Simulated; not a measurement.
# Counting the atoms in a cell of ZnSnAs₂

ZnSnAs₂ (space group I4̄2d, No. 122); a = 5.780 Å and c = 11.622 Å. The picture shows the structure after relaxing cell and atoms with LDA.

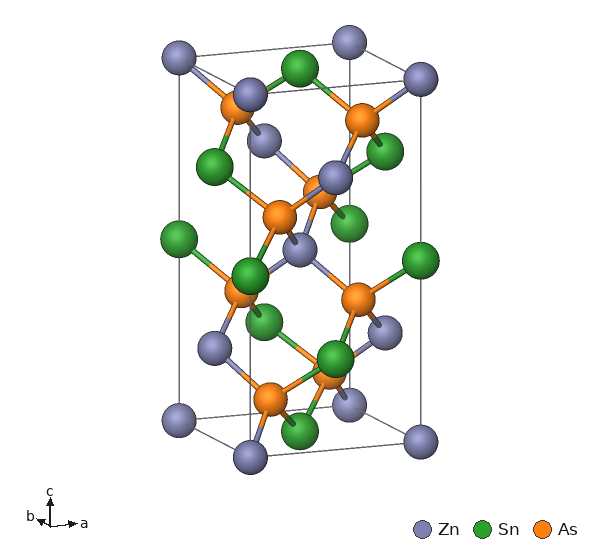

The picture shows more atoms than one cell owns: a corner is shared by eight cells, an edge by four and a face by two. That gives:

```
element        place  drawn  share of each  atoms
     Zn  at a corner      8            1/8      1
     Zn    on a face      4            1/2      2
     Zn       inside      1              1      1
     Sn   on an edge      4            1/4      1
     Sn    on a face      6            1/2      3
     As       inside      8              1      8
```

So the cell holds 4 Zn, 4 Sn and 8 As, which is four formula units of ZnSnAs₂.

Its volume is 388.22 Å³ and the atoms in it weigh 1335.73 u, so the density is 1335.73 × 1.6605 / 388.22 = 5.71 g/cm³.

Cost of the run (cell relaxation, LDA, ZnSnAs2, 8 atoms, k-mesh 8×8×8, cutoff 1142.9 eV): 3.8 min of wall time on 4 threads of Intel Xeon Platinum 8559C (Emerald Rapids), shared host.
